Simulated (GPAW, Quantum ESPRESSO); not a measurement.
# Bi2O3 (P-3m1): the O K absorption edge, part 3 of 6

Do two independent programs agree on the O K edge of Bi2O3 (P-3m1)? The same cell and functional are run with XSpectra and with GPAW.

Quantum ESPRESSO 7.5 and GPAW 26.7.0; core-hole supercells, plane-wave PAW LDA.

So far. Step 2 (The field without a hole (Quantum ESPRESSO)): The mesh shows a gap of 1.26 eV, so the hole is first treated in a charged cell, without the excited electron. Step 3 (Spectrum without a core hole, O atom 3 (Quantum …): Main maxima below 24 eV (height): 3.4 eV (3.25), 7.0 eV (0.41), 14.9 eV (1.32), 17.9 eV (0.84) and 21.1 eV (0.91). A K edge sees empty p states on the absorber.

## (8) Spectrum with FCH, O atom 3 (Quantum ESPRESSO)

Level of this step: X-ray absorption near-edge structure, plane-wave PAW LDA, one-electron final states by a Lanczos continued fraction (Quantum ESPRESSO).

The Lanczos recursion gives the spectrum without computing empty bands; each polarisation needs a run of its own on the full k mesh. xe0 is set between filled and empty states, and states below it are cut. The file of filecore holds the core orbital, taken from the hole-free data set.

xspectra.in

```
&input_xspectra
   calculation='xanes_dipole', edge='K'
   prefix='x', outdir='tmp', xiabs=2, xe0=11.3501
   xonly_plot=.false., x_save_file='xanes.sav'
   xniter=3000, xcheck_conv=20, xerror=0.005
   xcoordcrys=.false., xepsilon(1)=1, xepsilon(2)=0, xepsilon(3)=0
/
&plot
   xnepoint=413, xemin=-10, xemax=45, terminator=.true., cut_occ_states=.true.
   xgamma=0.4
/
&pseudos
   filecore='../O.wfc'
/
&cut_occ
   cut_desmooth=0.1, cut_stepl=0.05, cut_stepu=0.05, cut_ierror=1e-5
/
4 4 4 0 0 0
```

xspectra_1.in, as its differences from xspectra.in of step 8:

```diff
@@ -5,3 +5,3 @@
    xniter=3000, xcheck_conv=20, xerror=0.005
-   xcoordcrys=.false., xepsilon(1)=1, xepsilon(2)=0, xepsilon(3)=0
+   xcoordcrys=.false., xepsilon(1)=0, xepsilon(2)=0, xepsilon(3)=1
 /
```

The run is started by

```sh
$ OMP_NUM_THREADS=1 mpirun --oversubscribe --bind-to none -np 4 xspectra.x -nk 4 -in xspectra.in > xspectra.out
```

The log of the run:

```text
     [... banner and references ...]
Reading input_file

     calculation: xanes_dipole

     xepsilon  [cartesian coordinates]:   1.000000   0.000000   0.000000

     xonly_plot: FALSE
        => complete calculation: Lanczos + spectrum plot

     filecore (core-wavefunction file): ../O.wfc

     main plot parameters:
        cut_occ_states: TRUE
        gamma_mode:  constant
        -> using xgamma [eV]:  0.40
        xemin [eV]: -10.00
        xemax [eV]:  45.00
        xnepoint:  413
        xe0 [eV]:  11.350100 (energy zero read in input file)

     WARNING: variable ef_r is obsolete

                      Reading SCF save directory: x.save

     tmp/x.save/

     Exchange-correlation= PZ
                           (   1   1   0   0   0   0   0)

     G-vector sticks info

                           Getting the Fermi energy

     From SCF save directory:
        ehomo [eV]:   10.6925 (highest occupied level)
        elumo [eV]:   12.0077 (lowest occupied level)
        ef    [eV]:   10.6925

     -> ef (in eV) will be written in x_save_file

                           Energy zero of the spectrum

     -> ef will NOT be used as energy zero of the spectrum
       (because xe0 read in input file)

     G-vector sticks info

     bravais-lattice index     =            0
     lattice parameter (alat)  =      12.6130  a.u.
     unit-cell volume          =    1543.1865 (a.u.)^3
     number of atoms/cell      =           15
     number of atomic types    =            3
     number of electrons       =       144.00
     number of Kohn-Sham states=           76
     kinetic-energy cutoff     =      50.0000  Ry
     charge density cutoff     =     510.0000  Ry
     Exchange-correlation= PZ
                           (   1   1   0   0   0   0   0)

     celldm(1)=  12.612973  celldm(2)=   0.000000  celldm(3)=   0.000000
     celldm(4)=   0.000000  celldm(5)=   0.000000  celldm(6)=   0.000000

     crystal axes: (cart. coord. in units of alat)
               a(1) = (  -0.866025   0.500000   0.000000 )
               a(2) = (  -0.866025  -0.500000   0.000000 )
               a(3) = (   0.577350   0.000000   0.888046 )

     reciprocal axes: (cart. coord. in units 2 pi/alat)
               b(1) = ( -0.577350  1.000000  0.375356 )
               b(2) = ( -0.577350 -1.000000  0.375356 )
               b(3) = (  0.000000  0.000000  1.126068 )

     PseudoPot. #1 for Bi:     Pseudo is Projector augmented-wave + core cor, Zval = 15.0

     ../pp/O.lda-n-kjpaw-1sch.UPF
     Pseudo is Projector augmented-wave + core cor, Zval =  7.0
     Shape of augmentation charge: PSQ
     Using radial grid of 1095 points,  4 beta functions with:
                l(1) =   0
                l(2) =   0
                l(3) =   1
                l(4) =   1
     Q(r) pseudized with 0 coefficients

     ../pp/O.lda-n-kjpaw.UPF
     Pseudo is Projector augmented-wave + core cor, Zval =  6.0
     Shape of augmentation charge: PSQ
     Using radial grid of 1095 points,  4 beta functions with:
                l(1) =   0
                l(2) =   0
                l(3) =   1
                l(4) =   1
     Q(r) pseudized with 0 coefficients

     atomic species   valence    mass     pseudopotential
     Bi               15.00     1.00000     Bi( 1.00)
     O0                7.00     1.00000     O ( 1.00)
     O                 6.00     1.00000     O ( 1.00)

      6 Sym. Ops., with inversion, found

   Cartesian axes

     site n.     atom                  positions (alat units)
         1        Bi     tau(   1) = (  -0.8660254  -0.1666667   0.2162548  )
         2        Bi     tau(   2) = (  -0.5773503   0.3333333   0.2162548  )
         3        Bi     tau(   3) = (  -0.2886751  -0.1666667   0.2162548  )
         4        Bi     tau(   4) = (  -0.5773503  -0.3333333   0.6717910  )
         5        Bi     tau(   5) = (  -0.2886751   0.1666667   0.6717910  )
         6        Bi     tau(   6) = (  -0.8660254   0.1666667   0.6717910  )
         7        O0     tau(   7) = (   0.0000000   0.0000000   0.0000000  )
[...]
k(    3) = (   0.0000000   0.0000000   0.5630340), wk =   0.0312500
        k(    4) = (   0.0000000   0.0000000   0.8445510), wk =   0.0312500
        k(    5) = (  -0.1443376  -0.2500000   0.0938390), wk =   0.0312500
[...]
k(   62) = (  -0.8660254   0.0000000   0.8445510), wk =   0.0312500
        k(   63) = (  -0.8660254   0.0000000   1.1260680), wk =   0.0312500
        k(   64) = (  -0.8660254   0.0000000   1.4075851), wk =   0.0312500

     Dense  grid:   300003 G-vectors     FFT dimensions: (  96,  96, 100)

     Smooth grid:    73785 G-vectors     FFT dimensions: (  60,  60,  64)

     The potential is recalculated from file :
     tmp/x.save/charge-density

     Starting wfcs are   90 atomic wfcs
     Checking if some PAW data can be deallocated...

               Reading core wavefunction file for the absorbing atom

     ../O.wfc successfully read

                              Attributing the PAW radii
                     for the absorbing atom [units: Bohr radius]

        PAW proj 1: r_paw(l= 0)= 1.95  (1.5*r_cut)
        PAW proj 2: r_paw(l= 0)= 1.95  (1.5*r_cut)
        PAW proj 3: r_paw(l= 1)= 2.03  (1.5*r_cut)
        PAW proj 4: r_paw(l= 1)= 2.03  (1.5*r_cut)

        NB: The calculation will not necessary use all these r_paw values.
            - For a edge in the electric-dipole approximation,
              only the r_paw(l=1) values are used.
            - For a K edge in the electric-quadrupole approximation,
              only the r_paw(l=2) values are used.

            - For a L2 or L3 edge in the electric-quadrupole approximation,

              all projectors (s, p and d) are used.

                          Starting XANES calculation
                     in the electric dipole approximation

     Method of calculation based on the Lanczos recursion algorithm
        - STEP 1: Construction of a kpoint-dependent Lanczos basis,
          in which the Hamiltonian is tridiagonal (each 'iter'
          corresponds to the calculation of one more Lanczos vector)
        - STEP 2: Calculation of the cross-section as a continued fraction
          averaged over the k-points.

     ... Begin STEP 1 ...

        Radial transition matrix element(s) used in the calculation of the
        initial vector of the Lanczos basis (|tilde{phi}_abs> normalized)
        | For PAW proj. (l=1) #1: radial matrix element =   0.161351071
        | For PAW proj. (l=1) #2: radial matrix element =   0.207521030

NB: the    16 k-point are not all listed below because npool=  4
        |-------------------------------------------------------------
        ! k-point #     1:  ( 0.0000,  0.0000,  0.0000),  0.0312,   1
        |-------------------------------------------------------------
 okvan= T
        |   Norm of the initial Lanczos vector: 0.11106344E+00
        |   Estimated error at iter     20:   1.00557639
        |   Estimated error at iter     40:   0.44291698
        |   Estimated error at iter     60:   0.46310367
        |   Estimated error at iter     80:   0.15622524
        |   Estimated error at iter    100:   0.05157228
[...]
!   => CONVERGED at iter    300 with error=  0.00327424
        |-------------------------------------------------------------
        ! k-point #     2:  ( 0.0000,  0.0000,  0.2815),  0.0312,   1
        |-------------------------------------------------------------
 okvan= T
        |   Norm of the initial Lanczos vector: 0.11105865E+00
[...]
!   => CONVERGED at iter    240 with error=  0.00379000
        |-------------------------------------------------------------
     [... 13 further k-points ...]
        ! k-point #    16:  (-0.4330, -0.7500,  1.1261),  0.0312,   1
        |-------------------------------------------------------------
 okvan= T
        |   Norm of the initial Lanczos vector: 0.11105790E+00
[...]
|   Estimated error at iter    400:   0.00701863
        |   Estimated error at iter    420:   0.00610148
        |   Estimated error at iter    440:   0.00601731
        !   => CONVERGED at iter    460 with error=  0.00458940

     Results of STEP 1 successfully written in x_save_file
     x_save_file name:
     ->  xanes.sav
     x_save_file version:  2

     ... End STEP 1 ...

     ... Begin STEP 2 ...

     The spectrum is calculated using the following parameters:
        xe0 [eV]:   11.3501
        the occupied states are elimintate from the spectrum
        xemin [eV]: -10.00
        xemax [eV]:  45.00
        xnepoint:  413
        constant broadening parameter [eV]:    0.400
        Core level energy [eV]:  -543.1
         (from electron binding energy of neutral atoms in X-ray data booklet)

     Cross-section successfully written in xanes.dat

     ... End STEP 2 ...

                                END JOB XSpectra
```

Wall time 2.5 min (4 MPI ranks of Arm Neoverse V2, shared host); peak memory 0.37 GiB.

The O K spectrum, O atom 3, full core hole (charged cell) (energy from the lowest empty level; intensity scaled to a mean of 1 over the first 20 eV; the points at xe0, where the cut of filled states can leave a spike, are interpolated; polarised curves are means over the symmetry-equivalent atoms):

```csv
E (eV),isotropic,ε ⊥ c,ε ∥ c
-2.0,0.06,0.06,0.06
-0.5,0.16,0.15,0.17
1.0,0.94,0.89,1.05
2.5,2.36,2.60,1.90
4.0,1.98,1.70,2.54
5.5,0.46,0.43,0.53
7.0,0.28,0.24,0.35
8.5,0.23,0.20,0.30
10.0,0.44,0.39,0.54
11.5,0.88,0.77,1.10
13.0,1.37,1.21,1.70
14.5,1.41,1.72,0.79
16.0,1.00,1.24,0.50
17.5,0.84,1.02,0.50
19.0,0.79,0.63,1.10
20.5,0.97,0.82,1.26
22.0,0.85,0.84,0.86
23.5,0.85,0.85,0.86
25.0,1.51,1.23,2.09
26.5,0.56,0.57,0.53
28.0,0.49,0.55,0.37
29.5,0.61,0.60,0.63
31.0,0.71,0.62,0.88
```

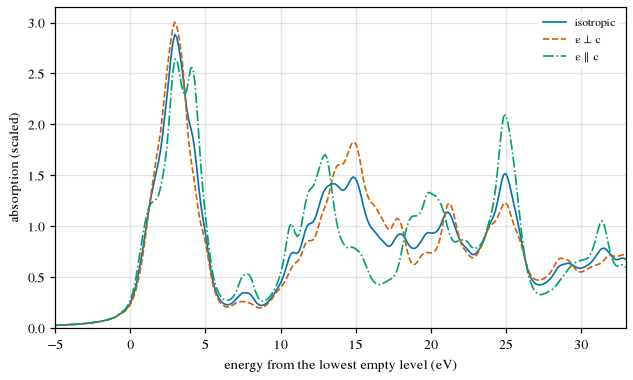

The O K edge, O atom 3, full core hole (charged cell): main maxima at 3.0, 13.5 and 14.8 eV.

Main maxima below 24 eV (height): 3.0 eV (2.88), 7.6 eV (0.35), 13.5 eV (1.42), 14.8 eV (1.48), 17.9 eV (0.92) and 21.1 eV (1.14). 

The hole costs E(hole) − E(ground) = 520.60 eV, and the lowest empty level of the hole cell lies at 12.01 eV, which puts the zero at 532.61 eV. One term is added: -8.83 eV, since the hole is spin-paired here and a spin-polarised one costs that much less in the free atom (computed apart). The photon energy is then 523.78 eV. The functional and the charged cell's background leave an error in such absolute values: in the free atom LDA prices this hole 4.1 eV below PBE (computed apart), and PBE is itself good to a few eV.

## (9) Another broadening

The final state's lifetime shortens with energy, so measured features broaden above the edge; the saved Lanczos coefficients are redrawn with a width that grows.

xspectra_plot.in

```
&input_xspectra
   calculation='xanes_dipole', edge='K'
   prefix='x', outdir='tmp', xiabs=2, xe0=11.3501
   xonly_plot=.true., x_save_file='xanes.sav'
   xniter=3000, xcheck_conv=20, xerror=0.005
   xcoordcrys=.false., xepsilon(1)=1, xepsilon(2)=0, xepsilon(3)=0
/
&plot
   xnepoint=413, xemin=-10, xemax=45, terminator=.true., cut_occ_states=.true.
   gamma_mode='variable', gamma_energy(1)=4, gamma_energy(2)=25, gamma_value(1)=0.3, gamma_value(2)=2.5
/
&pseudos
   filecore='../O.wfc'
/
&cut_occ
   cut_desmooth=0.1, cut_stepl=0.05, cut_stepu=0.05, cut_ierror=1e-5
/
4 4 4 0 0 0
```

The run is started by

```sh
$ OMP_NUM_THREADS=1 xspectra.x -in xspectra_plot.in > xspectra_plot.out
```

The log of the run:

```text
     [... banner and references ...]
Reading input_file
     -------------------------------------------------------------------------

     calculation: xanes_dipole

     xonly_plot: TRUE
        => only the spectrum plot

     main plot parameters:
        cut_occ_states: TRUE
        gamma_mode:  variable
        -> first, constant up to point ( 4.00, 0.30) [eV]
        -> then, linear up to point (25.00, 2.50) [eV]
        -> finally, constant up to xemax
        xemin [eV]: -10.00
        xemax [eV]:  45.00
        xnepoint:  413
[...]
xemin [eV]: -10.00
        xemax [eV]:  45.00
        xnepoint:  413
        energy-dependent broadening parameter:
         -> first, constant up to point ( 4.00, 0.30) [eV]
         -> then, linear up to point (25.00, 2.50) [eV]
         -> finally, constant up to xemax
        Core level energy [eV]:  -543.1
         (from electron binding energy of neutral atoms in X-ray data booklet)

     Cross-section successfully written in xanes.dat

     -------------------------------------------------------------------------
                                END JOB XSpectra
     -------------------------------------------------------------------------
[key lines of the parts left out:]
Fermi level [eV]:  10.6925
```

The job ended after 2.2 s (1 MPI rank; peak memory 0.04 GiB).

With a Lorentzian half width 0.3 eV up to 4 eV, rising linearly to 2.5 eV at 25 eV (counted from xe0, 0.7 eV below the zero used here), the maxima are 3.0 eV (3.17) and 14.0 eV (1.17).

## (10) Supercell with XCH, O atom 3 (Quantum ESPRESSO)

The holes are 6.7 Å apart. The excited electron is kept in the cell, where it fills the lowest empty states and screens the hole.

Changed against the first core-hole run: core hole to XCH.

scf.in

```
&control
   calculation='scf', prefix='x', pseudo_dir='../pp', outdir='tmp', tprnfor=.true.
/
&system
   ibrav=0, nat=15, ntyp=3, nbnd=90
   ecutwfc=50, ecutrho=510
   occupations='smearing', smearing='gaussian', degauss=0.003
/
&electrons
   conv_thr=1.5e-07, electron_maxstep=120
   mixing_beta=0.5
/
ATOMIC_SPECIES
Bi 1.0 Bi.lda-dn-kjpaw.UPF
O0 1.0 O.lda-n-kjpaw-1sch.UPF
O 1.0 O.lda-n-kjpaw.UPF
CELL_PARAMETERS angstrom
  -5.78028475 3.33724896 0.00000000
  -5.78028475 -3.33724896 0.00000000
  3.85352317 0.00000000 5.92725986
ATOMIC_POSITIONS crystal
Bi   0.41450588 0.74783922 0.24351765
Bi   0.74783922 0.08117255 0.24351765
Bi   0.08117255 0.41450588 0.24351765
Bi   0.25216078 0.91882745 0.75648235
Bi   0.58549412 0.25216078 0.75648235
Bi   0.91882745 0.58549412 0.75648235
O0   0.00000000 0.00000000 0.00000000
O    0.33333333 0.33333333 0.00000000
O    0.66666667 0.66666667 0.00000000
O    0.54383957 0.87717290 0.63151871
O    0.87717290 0.21050624 0.63151871
O    0.21050624 0.54383957 0.63151871
O    0.12282710 0.78949376 0.36848129
O    0.45616043 0.12282710 0.36848129
O    0.78949376 0.45616043 0.36848129
K_POINTS automatic
4 4 4 0 0 0
```

The run is started by

```sh
$ OMP_NUM_THREADS=1 mpirun --oversubscribe --bind-to none -np 4 pw.x -nk 4 -in scf.in > scf.out
```

The log of the run:

```text
     [... banner and references ...]
[banner, memory and clock lines left out]
using ibrav=0 with symmetry is DISCOURAGED, use correct ibrav instead

     G-vector sticks info

     bravais-lattice index     =            0
     lattice parameter (alat)  =      12.6130  a.u.
     unit-cell volume          =    1543.1865 (a.u.)^3
     number of atoms/cell      =           15
     number of atomic types    =            3
     number of electrons       =       145.00
     number of Kohn-Sham states=           90
     kinetic-energy cutoff     =      50.0000  Ry
     charge density cutoff     =     510.0000  Ry
     scf convergence threshold =      1.5E-07
     mixing beta               =       0.5000
     number of iterations used =            8  plain     mixing
     Exchange-correlation= SLA  PZ   NOGX NOGC
                           (   1   1   0   0   0   0   0)

     celldm(1)=  12.612973  celldm(2)=   0.000000  celldm(3)=   0.000000
     celldm(4)=   0.000000  celldm(5)=   0.000000  celldm(6)=   0.000000

     crystal axes: (cart. coord. in units of alat)
               a(1) = (  -0.866025   0.500000   0.000000 )
               a(2) = (  -0.866025  -0.500000   0.000000 )
               a(3) = (   0.577350   0.000000   0.888046 )

     reciprocal axes: (cart. coord. in units 2 pi/alat)
               b(1) = ( -0.577350  1.000000  0.375356 )
               b(2) = ( -0.577350 -1.000000  0.375356 )
               b(3) = (  0.000000  0.000000  1.126068 )

     PseudoPot. #1 for Bi:     Pseudo is Projector augmented-wave + core cor, Zval = 15.0

     ../pp/O.lda-n-kjpaw-1sch.UPF
     Pseudo is Projector augmented-wave + core cor, Zval =  7.0
[...]
iteration # 13     ecut=    50.00 Ry     beta= 0.50
     Davidson diagonalization with overlap
     ethr =  1.98E-10,  avg # of iterations =  4.0

     End of self-consistent calculation

          k = 0.0000 0.0000 0.0000 (  9199 PWs)   bands (ev):

   -11.5293 -11.5293 -11.5279 -11.5279 -11.5162 -11.4713 -11.3903 -11.3903
   -11.3868 -11.3860 -11.3840 -11.3840 -11.3699 -11.3699 -11.3587 -11.3587
   -11.3531 -11.3448 -11.3448 -11.3424 -11.3405 -11.3293 -11.3103 -11.2965
[...]
13.1708  14.1304  14.1304  14.4051  14.7109  14.8490  14.8490  15.1104
    15.1104  15.4705  15.4705  15.9117  16.4008  16.4008  16.4164  16.4164
    16.4564  16.5120

     [... bands of 13 further k-points ...]

     the Fermi energy is    12.6691 ev

!    total energy              =   -5678.63447231 Ry
     total all-electron energy =   -259541.077620 Ry
     estimated scf accuracy    <       0.00000008 Ry
     smearing contrib. (-TS)   =      -0.00030537 Ry
     internal energy E=F+TS    =   -5678.63416694 Ry

     The total energy is F=E-TS. E is the sum of the following terms:
     one-electron contribution =    -254.14846708 Ry
     hartree contribution      =     248.60321538 Ry
     xc contribution           =    -260.73932505 Ry
     ewald contribution        =    -933.04719935 Ry
     one-center paw contrib.   =   -4479.30239083 Ry

     convergence has been achieved in  13 iterations

     Forces acting on atoms (cartesian axes, Ry/au):

     atom    1 type  1   force =     0.00000508    0.04020800    0.00685834
     atom    2 type  1   force =     0.03481861   -0.02010840    0.00685834
     atom    3 type  1   force =    -0.03482369   -0.02009960    0.00685834
[...]
atom   14 type  3   force =    -0.00764247    0.00314322   -0.01118912
     atom   15 type  3   force =     0.00109913   -0.00819018   -0.01118912

     Total force =     0.105564     Total SCF correction =     0.000462

     XML data file, charge density, pseudopotentials, collected wavefunctions
```

It took 1.8 min on 4 MPI ranks; peak memory 0.5 GiB.

Energy with the hole: -3531236.255 eV, cores included.

## (11) Excitation energy, O atom 3 (Quantum ESPRESSO)

With the excited electron kept in the cell the system stays neutral, and the energy difference is an excitation energy by itself. In a small cell that electron takes up a good share of the lowest empty band, or all of one, which shifts the value from the true onset.

The total-energy difference is 533.13 eV. With the free-atom term of -8.83 eV for this edge, the photon energy is 524.30 eV.

(Part 3 of 6 ends here.)

[Banner, clock and machine lines of the logs are left out without a mark of their own.]

[Logs are printed without paths, hosts, clocks, repeated set-up lines and the standing remarks that a program may print on its own settings, such as how far it seeks lower states.]

[Hosts, paths, dates, database ids (printed as entryN), source tags and the programs' standing remarks are cut or masked in the printed files.]

[Lists of maxima count a maximum above −3 eV only where it reaches 4 % of the highest in the window and stands out from its surroundings by 2 % of it (1.5 % where it reaches 55 %); shoulders and weaker maxima are passed over, and of the rest the first, up to two pre-edge ones and the few strongest are named.]
